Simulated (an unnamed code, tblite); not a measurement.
# The cluster K₂O₂−: spin states and exact exchange

Aim: set other spin states of the cluster K₂O₂− against its doublet, on many levels of theory.

Program: unnamed code, Gaussian basis. Level of theory: as each input shows. These are calculated values, not measurements.

Plan: quartet, relaxed (GFN1-xTB, GFN2-xTB, PBE0-D4/def2-TZVPD, PBE-D4/def2-TZVPD, r2SCAN-D4/def2-TZVPD, ωB97M-V/def2-TZVPD, BLYP-D4/def2-TZVPD, LC-ωPBE/def2-TZVPD, r2SCANh-D4/def2-TZVPD, BHLYP-D4/def2-TZVPD, PBE+5HF/def2-TZVPD, PBE+10HF/def2-TZVPD, PBE+15HF/def2-TZVPD, PBE+35HF/def2-TZVPD, PBE+50HF/def2-TZVPD, HF/STO-3G, CCSD(T)/def2-TZVPPD, MP2/def2-TZVPD, RPA/def2-TZVPD); the doublet's energies come from earlier runs.

### Step 1. The relaxed structure

The geometry is that of the doublet, from an earlier relaxation (r2SCAN-D4/def2-TZVPD). At that level it is the lowest of the isomers that a small search found.

4 atoms, charge -1, spin multiplicity 2.

Atoms are counted from 1 here; the program's logs count them from 0.

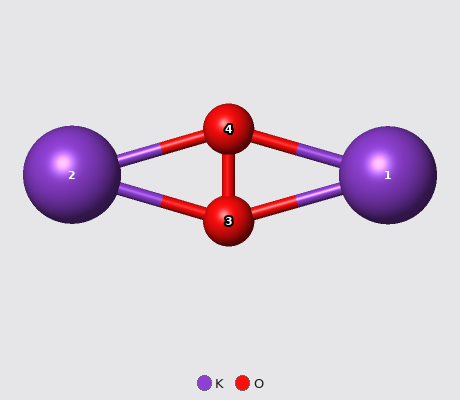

The structure; potassium purple, oxygen red; atoms are numbered from 1 in the order of the file.

The ion is computed in the gas phase, without counter-ions or solvent.

### Step 2. Relaxing the quartet

Input file in.yaml:

```yaml
crystal:
  periodic: [false, false, false]
  atoms:
    - {symbol: K, position_ang: [0.147343, 2.409994, 0.145934]}
    - {symbol: K, position_ang: [-0.147665, -2.389802, -0.144228]}
    - {symbol: O, position_ang: [-0.249735, 0.044682, -0.652931]}
    - {symbol: O, position_ang: [0.250047, -0.064874, 0.651214]}
basis:
  gaussian: {orbitals: def2-TZVPD}
total_charge: -1
magnetization: {spin_polarized: true, initial_magnetization: 3}
hamiltonian: {xc: r2scan, dispersion: d4}
scf: {lower_state_search: "off"}
output: {orbitals: {seedname: orbitals}}
relax: {f_tol: 0.02, max_steps: 100}
```

The run is started by

```sh
$ dft run in.yaml --threads 4 --pin off --events-out ev --progress --plain --max-ram 3916MiB
```

Log (excerpt; [...] marks lines left out):

```text
Functional definition: r2SCAN
  name "r2SCAN"
  cite "Furness, Kaplan, Ning, Perdew & Sun, J. Phys. Chem. Lett. 11, 8208 (2020) doi:10.1021/acs.jpclett.0c02405"
  cite "Furness, Kaplan, Ning, Perdew & Sun, J. Phys. Chem. Lett. 11, 9248 (2020) doi:10.1021/acs.jpclett.0c03077"
  parent r2scan
[...]
1028 factors; their error is unknown
[...]
mean field -36740.22798950 eV, -1350.1784751930 hartree, gradient 8.9e-6 eV, S^2 3.756912; 0 other end points of the search recorded, 0 dependent functions left out
[...]
reference -36740.22807168 eV, -1350.1784782133 hartree; 29, 26 occupied and 123, 126 virtual orbitals, 1028 factors
relax step   1: F+E_penalty+E_count = -36740.24227585 eV  Δ(F+E_penalty+E_count) = +0.000e0 eV  max|allowed force component| = 1.777e0 eV/Å  Δτ_max = 0.0000 Å  (18 SCF iters, accepted)
[...]
relax step   3: F+E_penalty+E_count = -36740.34978330 eV  Δ(F+E_penalty+E_count) = -1.309e-2 eV  max|allowed force component| = 3.733e-2 eV/Å  Δτ_max = 0.0200 Å  (20 SCF iters, accepted)
[...]
relax step   4: F+E_penalty+E_count = -36740.34987260 eV  Δ(F+E_penalty+E_count) = -8.930e-5 eV  max|allowed force component| = 1.666e-3 eV/Å  Δτ_max = 0.0046 Å  (23 SCF iters, accepted)
Total energy: -36740.34995654 eV, -1350.1829573993 hartree
Atom 0 at     0.153636     2.505142     0.151567 Å, force     0.000093     0.000639     0.000019 eV/Å
Atom 1 at    -0.154316    -2.505102    -0.151313 Å, force     0.000008    -0.000737    -0.000063 eV/Å
Atom 2 at    -0.239379     0.052527    -0.625650 Å, force    -0.000680     0.000189    -0.001622 eV/Å
Atom 3 at     0.240050    -0.052568     0.625386 Å, force     0.000580    -0.000090     0.001666 eV/Å
Dipole moment:     0.000519     0.000008    -0.000196 e Å
Checks for a lower state left out: stability, starts, cluster_reference, orbital_swaps, neighbouring_geometries, increment
```

Run time: 4.6 s. Hardware: 4 threads of AMD EPYC 9B45, shared host.

The steps of the relaxation:

```tsv
step	energy from step 1 (eV)	largest force component (eV/Å)
1	0.0000	1.7767
2	-0.0944	0.8498
3	-0.1075	0.0373
4	-0.1076	0.0017
```

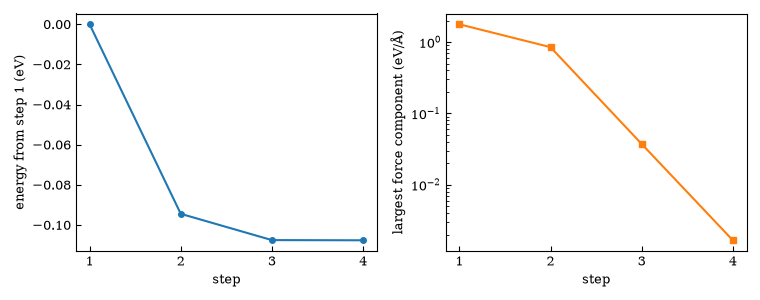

Energy and largest force along the relaxation.

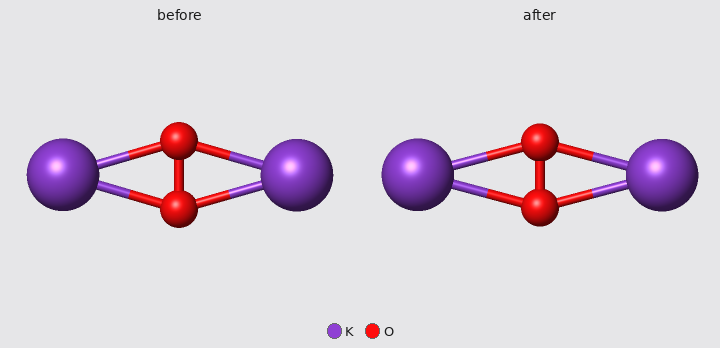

The geometry before (left) and after (right).

Distances of close pairs at the start and the end, largest changes first:

```tsv
bond	before (Å)	after (Å)	change (Å)
K2–O3	2.489	2.603	+0.113
K2–O4	2.489	2.603	+0.113
K1–O3	2.528	2.603	+0.075
K1–O4	2.528	2.603	+0.075
O3–O4	1.401	1.344	-0.057
```

### Step 3. Quartet, first pass, PBE0-D4/def2-SVP

start.molden holds the orbitals of an earlier run on this state, given as this run's starting guess.

Input file in.yaml:

```yaml
crystal:
  periodic: [false, false, false]
  atoms:
    - {symbol: K, position_ang: [0.153636, 2.505142, 0.151567]}
    - {symbol: K, position_ang: [-0.154316, -2.505102, -0.151313]}
    - {symbol: O, position_ang: [-0.239379, 0.052527, -0.625650]}
    - {symbol: O, position_ang: [0.240050, -0.052568, 0.625386]}
basis:
  gaussian: {orbitals: def2-SVP, initial_orbitals: start.molden}
total_charge: -1
magnetization: {spin_polarized: true, initial_magnetization: 3}
hamiltonian: {xc: pbe0, dispersion: d4}
output: {orbitals: {seedname: orbitals}}
```

The command is unchanged.

Log (excerpt; [...] marks lines left out):

```text
Functional definition: PBE0
  name "PBE0"
  cite "Adamo & Barone, J. Chem. Phys. 110, 6158 (1999) doi:10.1063/1.478522"
  cite "Perdew, Burke & Ernzerhof, Phys. Rev. Lett. 77, 3865 (1996) doi:10.1103/PhysRevLett.77.3865"
  parent pbe
[...]
716 factors; integrals over basis functions are off by at most 1.5e-3 eV
[...]
mean field -36721.51093043 eV, -1349.4906359592 hartree, gradient 1.4e-5 eV, S^2 3.756151; 5 other end points of the search recorded, 0 dependent functions left out
reference -36721.51095837 eV, -1349.4906369858 hartree; 29, 26 occupied and 47, 50 virtual orbitals, 716 factors
Total energy: -36721.57085424 eV, -1349.4928381186 hartree
```

Run time: 1.9 s. Hardware: 4 threads of AMD EPYC 9B45, shared host.

Report: HOMO 0.17 eV, LUMO 1.65 eV (over both spins); ⟨S²⟩ 3.756 (pure: 3.75). Doubts: highest occupied level lies above zero.

### Step 4. Quartet, GFN1-xTB

Tight binding, by tblite at 300 K electronic temperature and without a spin-polarisation term:

```python
tblite.interface.Calculator('GFN1-xTB', numbers, positions, charge=-1, uhf=3).singlepoint()
```

Energy -272.0213 eV.

### Step 5. Quartet, GFN2-xTB

Tight binding, by tblite at 300 K electronic temperature and without a spin-polarisation term:

```python
tblite.interface.Calculator('GFN2-xTB', numbers, positions, charge=-1, uhf=3).singlepoint()
```

Energy -231.3025 eV.

### Step 6. Quartet, PBE0-D4/def2-TZVPD

Changes to in.yaml since step 3:

```diff
@@ -8,3 +8,3 @@
 basis:
-  gaussian: {orbitals: def2-SVP, initial_orbitals: start.molden}
+  gaussian: {orbitals: def2-TZVPD, initial_orbitals: start.molden}
 total_charge: -1
@@ -12,2 +12,3 @@
 hamiltonian: {xc: pbe0, dispersion: d4}
+scf: {omitted_lower_state_checks: [starts]}
 output: {orbitals: {seedname: orbitals}}
```

Same command.

Log:

```text
Functional definition: PBE0
  name "PBE0"
  cite "Adamo & Barone, J. Chem. Phys. 110, 6158 (1999) doi:10.1063/1.478522"
  cite "Perdew, Burke & Ernzerhof, Phys. Rev. Lett. 77, 3865 (1996) doi:10.1103/PhysRevLett.77.3865"
  parent pbe
  parameter a = 0.25
  parameter kappa = 0.804
  parameter beta = 0.06672455060314922
  exchange = (1 - a)*pbe_x(kappa = kappa, mu = beta*pi^2/3) + a*exact_x
  correlation = pbe_c(beta = beta)
these checks for a lower state are left out or cut short: starts
1118 factors; their error is unknown
mean field evaluation 1: about -36727.9045 eV, gradient 9.8e1 eV
mean field evaluation 2: about -36730.3825 eV, gradient 2.8e0 eV
mean field evaluation 4: about -36730.4996 eV, gradient 1.3e-2 eV
mean field evaluation 8: about -36730.6833 eV, gradient 2.3e-5 eV
mean field -36730.68327003 eV, -1349.8277132224 hartree, gradient 1.8e-5 eV, S^2 3.757162; 0 other end points of the search recorded, 0 dependent functions left out
reference -36730.68329805 eV, -1349.8277142519 hartree; 29, 26 occupied and 123, 126 virtual orbitals, 1118 factors
Total energy: -36730.74319392 eV, -1349.8299153847 hartree
Checks for a lower state left out: starts
```

Run time: 2.8 s. Hardware: 4 threads of AMD EPYC 9B45, shared host; peak memory 0.72 GiB.

HOMO 0.11 eV, LUMO 1.17 eV (over both spins); ⟨S²⟩ 3.757 (pure: 3.75). Doubts: highest occupied level lies above zero.

### Step 7. Quartet, PBE-D4/def2-TZVPD

Changes to in.yaml since step 6:

```diff
@@ -11,3 +11,3 @@
 magnetization: {spin_polarized: true, initial_magnetization: 3}
-hamiltonian: {xc: pbe0, dispersion: d4}
+hamiltonian: {xc: pbe, dispersion: d4}
 scf: {omitted_lower_state_checks: [starts]}
```

Same command.

Log:

```text
Functional definition: PBE
  name "PBE"
  cite "Perdew, Burke & Ernzerhof, Phys. Rev. Lett. 77, 3865 (1996) doi:10.1103/PhysRevLett.77.3865"
  parent pbe
  parameter kappa = 0.804
  parameter beta = 0.06672455060314922
  exchange = pbe_x(kappa = kappa, mu = beta*pi^2/3)
  correlation = pbe_c(beta = beta)
these checks for a lower state are left out or cut short: starts
1028 factors; their error is unknown
mean field evaluation 1: about -36728.4580 eV, gradient 6.4e0 eV
mean field evaluation 2: about -36728.5408 eV, gradient 1.2e-1 eV
mean field evaluation 4: about -36728.5024 eV, gradient 2.2e-3 eV
mean field evaluation 8: about -36728.5024 eV, gradient 7.6e-5 eV
mean field -36728.50235971 eV, -1349.7475662461 hartree, gradient 4.9e-6 eV, S^2 3.752995; 0 other end points of the search recorded, 0 dependent functions left out
reference -36728.50239713 eV, -1349.7475676215 hartree; 29, 26 occupied and 123, 126 virtual orbitals, 1028 factors
Total energy: -36728.57341152 eV, -1349.7501773522 hartree
Checks for a lower state left out: starts
```

Run time: 1.2 s. Hardware: 4 threads of AMD EPYC 9B45, shared host.

From the report: HOMO 0.53 eV, LUMO -0.32 eV (over both spins; with the spin held, an empty level of the minority spin lies below the top filled one); ⟨S²⟩ 3.753 (pure: 3.75). Doubts: highest occupied level lies above zero.

### Step 8. Quartet, r2SCAN-D4/def2-TZVPD

Changes to in.yaml since step 7:

```diff
@@ -11,3 +11,3 @@
 magnetization: {spin_polarized: true, initial_magnetization: 3}
-hamiltonian: {xc: pbe, dispersion: d4}
+hamiltonian: {xc: r2scan, dispersion: d4}
 scf: {omitted_lower_state_checks: [starts]}
```

Launched as before.

Log:

```text
Functional definition: r2SCAN
  name "r2SCAN"
  cite "Furness, Kaplan, Ning, Perdew & Sun, J. Phys. Chem. Lett. 11, 8208 (2020) doi:10.1021/acs.jpclett.0c02405"
  cite "Furness, Kaplan, Ning, Perdew & Sun, J. Phys. Chem. Lett. 11, 9248 (2020) doi:10.1021/acs.jpclett.0c03077"
  parent r2scan
  parameter k0 = 0.174
  parameter k1 = 0.065
  parameter a1 = 4.9479
  exchange = r2scan_x(k0 = k0, k1 = k1, a1 = a1)
  correlation = r2scan_c
these checks for a lower state are left out or cut short: starts
1028 factors; their error is unknown
mean field evaluation 1: about -36740.3480 eV, gradient 3.6e0 eV
mean field evaluation 2: about -36740.3709 eV, gradient 3.8e-2 eV
mean field evaluation 4: about -36740.3358 eV, gradient 1.1e-3 eV
mean field evaluation 8: about -36740.3358 eV, gradient 8.0e-5 eV
mean field -36740.33578089 eV, -1350.1824364536 hartree, gradient 1.3e-5 eV, S^2 3.756667; 0 other end points of the search recorded, 0 dependent functions left out
reference -36740.33586483 eV, -1350.1824395384 hartree; 29, 26 occupied and 123, 126 virtual orbitals, 1028 factors
Total energy: -36740.34995654 eV, -1350.1829573993 hartree
Checks for a lower state left out: starts
```

Wall time 4.1 s (4 threads of AMD EPYC 9B45, shared host).

HOMO 0.51 eV, LUMO 0.07 eV (over both spins; with the spin held, an empty level of the minority spin lies below the top filled one); ⟨S²⟩ 3.757 (pure: 3.75). Doubts: highest occupied level lies above zero.

### Step 9. Quartet, ωB97M-V/def2-TZVPD

Changes to in.yaml since step 8:

```diff
@@ -11,3 +11,3 @@
 magnetization: {spin_polarized: true, initial_magnetization: 3}
-hamiltonian: {xc: r2scan, dispersion: d4}
+hamiltonian: {xc: {name: wB97M-V}}
 scf: {omitted_lower_state_checks: [starts]}
```

Same command.

Log (excerpt; [...] marks lines left out):

```text
Functional definition: wB97M-V
  name "wB97M-V"
  cite "Mardirossian & Head-Gordon, J. Chem. Phys. 144, 214110 (2016) doi:10.1063/1.4952647"
  cite "Becke, J. Chem. Phys. 107, 8554 (1997) doi:10.1063/1.475007"
  cite "Vydrov & Van Voorhis, J. Chem. Phys. 133, 244103 (2010) doi:10.1063/1.3521275"
  # Of w^i u^j: cxij and so on, Table III.
[...]
  gx(w, u) = 1 - cx + cx01*u + cx10*w
  gss(w, u) = css00 + css04*u^4 + css10*w + css20*w^2 + css43*w^4*u^3
  gos(w, u) = cos00 + cos10*w + (cos20 + cos21*u)*w^2 + (cos60 + cos61*u)*w^6
[...]
      + integral(e_c_pw_mod_opposite_spin*gos(b97_w_opposite, b97_u_opposite)) + vv10(b, c)
[...]
1062 factors; their error is unknown
340 factors; integrals over basis functions are off by at most 3.9e-5 eV
[...]
mean field -36741.44616770 eV, -1350.2232424163 hartree, gradient 1.3e-5 eV, S^2 3.755660; 0 other end points of the search recorded, 0 dependent functions left out
reference -36741.44618772 eV, -1350.2232431521 hartree; 29, 26 occupied and 123, 126 virtual orbitals, 1062 factors
Total energy: -36741.44618772 eV, -1350.2232431521 hartree
Checks for a lower state left out: starts
```

Run time: 12 s. Hardware: 4 threads of AMD EPYC 9B45, shared host; peak memory 1.1 GiB.

HOMO -0.43 eV, LUMO 2.38 eV (over both spins); ⟨S²⟩ 3.756 (pure: 3.75).

### Step 10. Quartet, BLYP-D4/def2-TZVPD

Changes to in.yaml since step 9:

```diff
@@ -11,3 +11,3 @@
 magnetization: {spin_polarized: true, initial_magnetization: 3}
-hamiltonian: {xc: {name: wB97M-V}}
+hamiltonian: {xc: {name: BLYP}, dispersion: d4}
 scf: {omitted_lower_state_checks: [starts]}
```

Launched as before.

Log:

```text
Functional definition: BLYP
  name "BLYP"
  cite "Becke, Phys. Rev. A 38, 3098 (1988) doi:10.1103/PhysRevA.38.3098"
  cite "Lee, Yang & Parr, Phys. Rev. B 37, 785 (1988) doi:10.1103/PhysRevB.37.785"
  parameter beta = 0.0042
  parameter a = 0.04918
  parameter b = 0.132
  parameter c = 0.2533
  parameter d = 0.349
  exchange = b88_x(beta = beta)
  correlation = lyp_c(a = a, b = b, c = c, d = d)
these checks for a lower state are left out or cut short: starts
1028 factors; their error is unknown
mean field evaluation 1: about -36743.7322 eV, gradient 8.7e0 eV
mean field evaluation 2: about -36743.8915 eV, gradient 2.1e-1 eV
mean field evaluation 4: about -36743.8559 eV, gradient 1.6e-1 eV
mean field evaluation 8: about -36743.8560 eV, gradient 9.6e-6 eV
mean field -36743.85596117 eV, -1350.3118006930 hartree, gradient 9.6e-6 eV, S^2 3.753686; 0 other end points of the search recorded, 0 dependent functions left out
reference -36743.85620298 eV, -1350.3118095794 hartree; 29, 26 occupied and 123, 126 virtual orbitals, 1028 factors
Total energy: -36744.01154891 eV, -1350.3175184368 hartree
Checks for a lower state left out: starts
```

It took 1.2 s on 4 threads of AMD EPYC 9B45, shared host.

From the report: HOMO 0.73 eV, LUMO -0.17 eV (over both spins; with the spin held, an empty level of the minority spin lies below the top filled one); ⟨S²⟩ 3.754 (pure: 3.75). Doubts: highest occupied level lies above zero.

### Step 11. Quartet, LC-ωPBE/def2-TZVPD

Changes to in.yaml since step 10:

```diff
@@ -11,3 +11,3 @@
 magnetization: {spin_polarized: true, initial_magnetization: 3}
-hamiltonian: {xc: {name: BLYP}, dispersion: d4}
+hamiltonian: {xc: {name: LC-wPBE}}
 scf: {omitted_lower_state_checks: [starts]}
```

Launched as before.

Log (excerpt; [...] marks lines left out):

```text
Functional definition: LC-wPBE
  name "LC-wPBE"
  cite "Vydrov & Scuseria, J. Chem. Phys. 125, 234109 (2006) doi:10.1063/1.2409292"
  cite "Heyd & Scuseria, J. Chem. Phys. 120, 7274 (2004) doi:10.1063/1.1668634"
  cite "Ernzerhof & Perdew, J. Chem. Phys. 109, 3313 (1998) doi:10.1063/1.476928"
  cite "Perdew, Burke & Ernzerhof, Phys. Rev. Lett. 77, 3865 (1996) doi:10.1103/PhysRevLett.77.3865"
  parent pbe
[...]
1028 factors; their error is unknown
434 factors; integrals over basis functions are off by at most 3.4e-5 eV
[...]
mean field -36733.92378032 eV, -1349.9467997788 hartree, gradient 1.7e-5 eV, S^2 3.754880; 0 other end points of the search recorded, 0 dependent functions left out
reference -36733.92378032 eV, -1349.9467997789 hartree; 29, 26 occupied and 123, 126 virtual orbitals, 1028 factors
Total energy: -36733.92378032 eV, -1349.9467997789 hartree
Checks for a lower state left out: starts
```

Run time: 2.7 s. Hardware: 4 threads of AMD EPYC 9B45, shared host.

Report: HOMO -1.12 eV, LUMO 2.42 eV (over both spins); ⟨S²⟩ 3.755 (pure: 3.75).

### Step 12. Quartet, r2SCANh-D4/def2-TZVPD

Changes to in.yaml since step 11:

```diff
@@ -11,3 +11,3 @@
 magnetization: {spin_polarized: true, initial_magnetization: 3}
-hamiltonian: {xc: {name: LC-wPBE}}
+hamiltonian: {xc: {name: r2SCANh}, dispersion: d4}
 scf: {omitted_lower_state_checks: [starts]}
```

Launched as before.

Log (excerpt; [...] marks lines left out):

```text
Functional definition: r2SCANh
  name "r2SCANh"
  cite "Bursch, Neugebauer, Ehlert & Grimme, J. Chem. Phys. 156, 134105 (2022) doi:10.1063/5.0086040"
  cite "Furness, Kaplan, Ning, Perdew & Sun, J. Phys. Chem. Lett. 11, 8208 (2020) doi:10.1021/acs.jpclett.0c02405"
  cite "Furness, Kaplan, Ning, Perdew & Sun, J. Phys. Chem. Lett. 11, 9248 (2020) doi:10.1021/acs.jpclett.0c03077"
  parent r2scan
[...]
1028 factors; their error is unknown
[...]
mean field -36740.01393455 eV, -1350.1706088189 hartree, gradient 6.5e-6 eV, S^2 3.758359; 0 other end points of the search recorded, 0 dependent functions left out
reference -36740.01401014 eV, -1350.1706115968 hartree; 29, 26 occupied and 123, 126 virtual orbitals, 1028 factors
Total energy: -36740.02981280 eV, -1350.1711923338 hartree
Checks for a lower state left out: starts
```

It took 4.6 s on 4 threads of AMD EPYC 9B45, shared host; peak memory 0.64 GiB.

From the report: HOMO 0.37 eV, LUMO 0.65 eV (over both spins); ⟨S²⟩ 3.758 (pure: 3.75). Doubts: highest occupied level lies above zero.

### Step 13. Quartet, BHLYP-D4/def2-TZVPD

Changes to in.yaml since step 12:

```diff
@@ -11,3 +11,3 @@
 magnetization: {spin_polarized: true, initial_magnetization: 3}
-hamiltonian: {xc: {name: r2SCANh}, dispersion: d4}
+hamiltonian: {xc: {name: BHLYP}, dispersion: d4}
 scf: {omitted_lower_state_checks: [starts]}
```

Same command.

Log:

```text
Functional definition: BHLYP
  name "BHLYP"
  cite "Becke, J. Chem. Phys. 98, 1372 (1993) doi:10.1063/1.464304"
  cite "Becke, Phys. Rev. A 38, 3098 (1988) doi:10.1103/PhysRevA.38.3098"
  cite "Lee, Yang & Parr, Phys. Rev. B 37, 785 (1988) doi:10.1103/PhysRevB.37.785"
  parameter a = 0.5
  exchange = (1 - a)*b88_x + a*exact_x
  correlation = lyp_c
these checks for a lower state are left out or cut short: starts
1234 factors; their error is unknown
mean field evaluation 1: about -36742.0516 eV, gradient 4.9e0 eV
mean field evaluation 2: about -36742.1057 eV, gradient 8.9e-2 eV
mean field evaluation 4: about -36742.5139 eV, gradient 8.9e-4 eV
mean field evaluation 8: about -36742.5139 eV, gradient 4.4e-5 eV
mean field -36742.51394587 eV, -1350.2624825402 hartree, gradient 2.7e-6 eV, S^2 3.764511; 0 other end points of the search recorded, 0 dependent functions left out
reference -36742.51407342 eV, -1350.2624872275 hartree; 29, 26 occupied and 123, 126 virtual orbitals, 1234 factors
Total energy: -36742.62425504 eV, -1350.2665363275 hartree
Checks for a lower state left out: starts
```

Wall time 2.9 s (4 threads of AMD EPYC 9B45, shared host); peak memory 0.74 GiB.

From the report: HOMO -0.10 eV, LUMO 1.81 eV (over both spins); ⟨S²⟩ 3.765 (pure: 3.75).

### Step 14. Quartet, PBE+5HF/def2-TZVPD

Changes to in.yaml since step 13:

```diff
@@ -11,3 +11,3 @@
 magnetization: {spin_polarized: true, initial_magnetization: 3}
-hamiltonian: {xc: {name: BHLYP}, dispersion: d4}
+hamiltonian: {xc: {text: "exchange = 0.95*pbe_x + 0.05*exact_x\ncorrelation = pbe_c"}}
 scf: {omitted_lower_state_checks: [starts]}
```

Launched as before.

Log:

```text
Functional definition: unnamed
  exchange = 0.95*pbe_x + 0.05*exact_x
  correlation = pbe_c
these checks for a lower state are left out or cut short: starts
1028 factors; their error is unknown
mean field evaluation 1: about -36728.8663 eV, gradient 5.1e0 eV
mean field evaluation 2: about -36728.9189 eV, gradient 8.4e-2 eV
mean field evaluation 4: about -36728.9245 eV, gradient 1.3e-3 eV
mean field evaluation 8: about -36728.9245 eV, gradient 7.5e-5 eV
mean field -36728.92449460 eV, -1349.7630794174 hartree, gradient 1.9e-5 eV, S^2 3.753681; 0 other end points of the search recorded, 0 dependent functions left out
reference -36728.92453014 eV, -1349.7630807235 hartree; 29, 26 occupied and 123, 126 virtual orbitals, 1028 factors
Total energy: -36728.92453014 eV, -1349.7630807235 hartree
Checks for a lower state left out: starts
```

It took 1.5 s on 4 threads of AMD EPYC 9B45, shared host.

From the report: HOMO 0.44 eV, LUMO -0.01 eV (over both spins; with the spin held, an empty level of the minority spin lies below the top filled one); ⟨S²⟩ 3.754 (pure: 3.75). Doubts: highest occupied level lies above zero.

### Step 15. Quartet, PBE+10HF/def2-TZVPD

Changes to in.yaml since step 14:

```diff
@@ -11,3 +11,3 @@
 magnetization: {spin_polarized: true, initial_magnetization: 3}
-hamiltonian: {xc: {text: "exchange = 0.95*pbe_x + 0.05*exact_x\ncorrelation = pbe_c"}}
+hamiltonian: {xc: {text: "exchange = 0.90*pbe_x + 0.10*exact_x\ncorrelation = pbe_c"}}
 scf: {omitted_lower_state_checks: [starts]}
```

Launched as before.

Log:

```text
Functional definition: unnamed
  exchange = 0.90*pbe_x + 0.10*exact_x
  correlation = pbe_c
these checks for a lower state are left out or cut short: starts
1028 factors; their error is unknown
mean field evaluation 1: about -36729.2746 eV, gradient 3.8e0 eV
mean field evaluation 2: about -36729.3040 eV, gradient 4.2e-2 eV
mean field evaluation 4: about -36729.3537 eV, gradient 4.8e-4 eV
mean field evaluation 8: about -36729.3537 eV, gradient 6.6e-5 eV
mean field -36729.35368611 eV, -1349.7788519143 hartree, gradient 6.0e-6 eV, S^2 3.754442; 0 other end points of the search recorded, 0 dependent functions left out
reference -36729.35371976 eV, -1349.7788531510 hartree; 29, 26 occupied and 123, 126 virtual orbitals, 1028 factors
Total energy: -36729.35371976 eV, -1349.7788531510 hartree
Checks for a lower state left out: starts
```

Wall time 1.6 s (4 threads of AMD EPYC 9B45, shared host).

Report: HOMO 0.36 eV, LUMO 0.29 eV (over both spins; with the spin held, an empty level of the minority spin lies below the top filled one); ⟨S²⟩ 3.754 (pure: 3.75). Doubts: highest occupied level lies above zero.

[end of part 1 of 2]
